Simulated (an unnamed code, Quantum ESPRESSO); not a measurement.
# Li2O (Fm-3m): modes at Γ and the response to a field, part 4 of 4

Which modes does Li2O (Fm-3m) have at the zone centre?

Quantum ESPRESSO 7.5; DFT LDA, scalar-relativistic, plane waves, GBRV ultrasoft pseudopotentials.

So far, mean static dielectric tensor (ions relaxed, fixed cell): step 7 (modes with the sum rule) 6.86; step 13 (cross-check with the unnamed code, LDA PseudoDojo norm-conserving) 6.94.

### Step 15. Cross-check with the unnamed code

The same cell goes through another code, with its own cutoff. It uses its own PAW datasets, so the potentials differ. Its k mesh is centred on Γ.

This step: DFT LDA, scalar-relativistic, plane waves, PAW (unnamed code).

Input file input.yaml:

```yaml
crystal:
  lattice:
    - [1.5900156392, 0.9179959577, 2.596484666]
    - [-1.5900156392, 0.9179959577, 2.596484666]
    - [0.0, -1.8359919143, 2.5964846664]
  atoms:
    - { symbol: Li, position: [0.25, 0.25, 0.25] }
    - { symbol: Li, position: [0.75, 0.75, 0.75] }
    - { symbol: O, position: [0.0, 0.0, 0.0] }
kpoints:
  mp_grid: { grid: [12, 12, 12] }
hamiltonian:
  xc: lda
scf:
  occupations: { method: fixed }
output:
  eigenvalues: true
phonons:
  method: dfpt
  dielectric: true
  rigid_motions: translations
```

Run with:

```
dft run input.yaml --threads 8 --pin off --max-ram 16384MiB --backend cpu --events-out ev --progress --plain --runs-dir out
```

Numbers of over 12 decimals in the logs are rounded to 6 here.

The log of the run:

```text
[...]
Crystal: 3 atoms, lattice volume = 22.739 Å³
Basis set: ecut = 420 eV, 459 PW (Γ), exchange–correlation on 48×48×48 points (8 copies of the dense FFT grid, shifted against one another)
Bands: 10, of which v1, the nominal top of the filled ones, is band 6 counted from 1 (5 counted from 0)
Symmetry: 48 space group operations
k-points: 189 of 1728 (irreducible under 6 space group operations, time reversal used)
[...]
SCF iter   1: F=—  HF=-961.945759 eV  |F-HF|=—  |Δ(HF+E_count)|=         —  Δρ=1.67e-2  dr2=5.46e-2  ethr=1.77e-3  ⟨swp⟩=4.0  Hψ=9297  notcnv=0  defer=286
[...]
SCF iter   7: F=-961.920931 eV  HF=-961.920931 eV  |F-HF|=5.68e-13  |Δ(HF+E_count)|=  4.53e-10  Δρ=2.37e-7  dr2=3.93e-12  ethr=1.00e-12  ⟨swp⟩=5.9  Hψ=8504  notcnv=0
SCF 1 converged in 7 iterations: F = -961.920931 eV  dr2 = 3.93e-12
[...]
NSCF: frozen V_eff on 1 k-points
[...]
SCF converged after 7 iterations
Free energy (F): -961.920931 eV
[...]
Internal energy: -961.920931 eV  (E = F + TS)
E sigma→0 (E₀):  -961.920931 eV
Fermi energy:    3.127283 eV
[...]
--- Band table (eV; the first three rows and the last of 189) ---
[...]
ASR residual: 1.867e-4 → 0.000e0 eV/Å²; symmetrization residual: 5.919e-8 eV/Å²
  ASR residual per site (eV/Å²): 1.98e-5 1.98e-5 1.87e-4
  Γ frequencies (cm⁻¹): 0.00 0.00 0.00 476.78 476.78 476.78 559.85 559.85 559.85
  ε∞ (high-frequency dielectric tensor):
        2.909494     0.000000     0.000000
       -0.000000     2.909494    -0.000000
       -0.000000    -0.000000     2.909494
  ε⁰ (static dielectric tensor: ions relaxed, cell fixed):
        6.940241     0.000000    -0.000000
        0.000000     6.940241    -0.000000
       -0.000000    -0.000000     6.940241
  ε⁰ − ε∞ (ionic part):
        4.030747     0.000000    -0.000000
        0.000000     4.030747    -0.000000
       -0.000000    -0.000000     4.030747
[...]
Born effective charges Z* (e; rows j = field, columns β = displacement):
    site 0:
         0.88699   -0.00000    0.00000
         0.00000    0.88699   -0.00000
         0.00000   -0.00000    0.88699
    site 1:
         0.88699    0.00000   -0.00000
        -0.00000    0.88699   -0.00000
         0.00000   -0.00000    0.88699
    site 2:
        -1.77398   -0.00000    0.00000
         0.00000   -1.77398    0.00000
        -0.00000    0.00000   -1.77398
  Z* charge neutrality: 7.018e-6 e pre-enforcement
[...]
optical modes at Γ without the LO–TO term, one row a degenerate level:
      ω (cm⁻¹)  modes    IR ((D/Å)²/amu)
        476.78      3            29.3066
        559.85      3             0.0000
  optical modes at Γ + LO–TO along q̂ = [1.0000, 0.0000, 0.0000]:
      ω (cm⁻¹)  modes    IR ((D/Å)²/amu)
        476.78      2            19.5377
        559.85      3             0.0000
        736.37      1             9.7689
  optical modes at Γ + LO–TO along q̂ = [0.0000, 1.0000, 0.0000]:
      ω (cm⁻¹)  modes    IR ((D/Å)²/amu)
        476.78      2            19.5377
        559.85      3             0.0000
        736.37      1             9.7689
  optical modes at Γ + LO–TO along q̂ = [0.0000, 0.0000, 1.0000]:
      ω (cm⁻¹)  modes    IR ((D/Å)²/amu)
        476.78      2            19.5377
        559.85      3             0.0000
        736.37      1             9.7689
```

Run time: 2.6 s. Hardware: 8 threads of Arm Neoverse V2, shared host; peak memory 0.45 GiB.

This step gave:

* gap on the k-mesh: 4.955 eV
* sum-rule residual before enforcement: 1.87e-4 eV/Å²
* miss of the charge sum rule: 7.02e-6 e
* highest optical zone-centre mode (no LO-TO term): 559.9 cm⁻¹
* lowest optical zone-centre mode: 476.8 cm⁻¹
* mean high-frequency dielectric constant: 2.909
* largest Born charge in size (third of the trace): 1.774 e
* mean static dielectric constant: 6.940
* highest mode moved by the LO-TO term: 736.4 cm⁻¹

Transverse modes. Infrared lines, with heights relative to the strongest:

| position (cm⁻¹) | label | IR intensity ((D/Å)²/amu), degenerate modes summed, relative |
| --- | --- | --- |
| 477 | T1u | 100 |
| 560 | T2g | 0.0 |

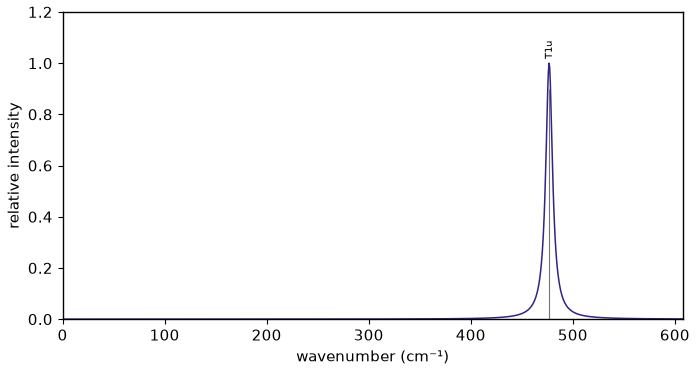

The infrared spectrum, broadened with Lorentzians of width 8 cm⁻¹; bars mark the lines.

### Step 16. Side by side: QE GBRV and the unnamed code, PAW

Numbers from this step:

```
root-mean-square difference : 3.86 cm⁻¹
largest difference          : 4.85 cm⁻¹
```

Frequencies side by side, by row:

| q (reciprocal lattice) | mode | QE GBRV (cm⁻¹) | unnamed code, PAW (cm⁻¹) |
| --- | --- | --- | --- |
| 0 0 0 | 1 | 0 | 0 |
| 0 0 0 | 2 | 0 | 0 |
| 0 0 0 | 3 | 0 | 0 |
| 0 0 0 | 4 | 481.6 | 476.8 |
| 0 0 0 | 5 | 481.6 | 476.8 |
| 0 0 0 | 6 | 481.6 | 476.8 |
| 0 0 0 | 7 | 562.3 | 559.9 |
| 0 0 0 | 8 | 562.3 | 559.9 |
| 0 0 0 | 9 | 562.4 | 559.9 |

The two runs side by side. Further quantities:

| quantity | QE GBRV | unnamed code, PAW |
| --- | --- | --- |
| mean ε∞ | 2.911 | 2.909 |
| largest Born charge in size (e; the first before, the second after the charge sum rule) | 1.778 | 1.774 |
| summed IR intensity ((D/Å)²/amu) | 29.3 | 29.31 |

At the zone centre the largest difference (acoustic modes at Γ apart) is 0.9 % of the highest mode.

### Step 17. Results

```json
{"space group after relaxation": "Fm-3m", "volume per atom": "7.58 Å³", "gap on the k-mesh": "4.96 eV", "highest optical zone-centre mode (no LO-TO term)": "562.4 cm⁻¹", "lowest optical zone-centre mode": "481.6 cm⁻¹", "highest mode moved by the LO-TO term": "739.4 cm⁻¹", "mean high-frequency dielectric constant": "2.91", "largest Born charge in size (third of the trace)": "1.78 e", "mean static dielectric constant": "6.86", "imaginary optical modes at the zone centre (no q mesh in this session)": "none", "largest difference from the unnamed code, PseudoDojo": "4.22 cm⁻¹"}
```

What this shows: At the LDA level the optical modes of Li2O (Fm-3m) at the zone centre (no LO-TO term) run from 482 to 562 cm⁻¹. Along the directions run, the highest mode that the macroscopic field moves lies at 739 cm⁻¹. Lattice motion raises the mean dielectric constant from 2.910 to 6.859. The Born charge of Li is 0.8826 e against a formal charge of +1, somewhat under it. Of the 6 optical modes, 3 are infrared active alone and 3 are Raman active alone; inversion symmetry keeps the two sets apart. QE GBRV and the unnamed code, PseudoDojo differ by 3.3 cm⁻¹ in the root mean square and by 4.2 cm⁻¹ at most, 0.8 % of the highest mode compared (acoustic modes at Γ left out); the two use different potentials, and the cell was not relaxed for the second set. QE GBRV and the unnamed code, PAW differ by 3.9 cm⁻¹ in the root mean square and by 4.8 cm⁻¹ at most, 0.9 % of the highest mode compared (acoustic modes at Γ left out); the two use different potentials, and the cell was not relaxed for the second set. These are harmonic frequencies at zero temperature: anharmonic shifts and linewidths and thermal expansion are left out. The LDA runs differ in the fit of the correlation energy, Perdew-Zunger in some and Perdew-Wang in others.

[Host names and launcher messages were left out of these logs when they were recorded.]

[Logs are printed without paths, hosts, clocks, repeated set-up lines and the standing remarks that a program may print on its own settings, such as how far it seeks lower states.]

[Hosts, paths, dates, database ids (printed as entryN), source tags and the programs' standing remarks are cut or masked in the printed files.]
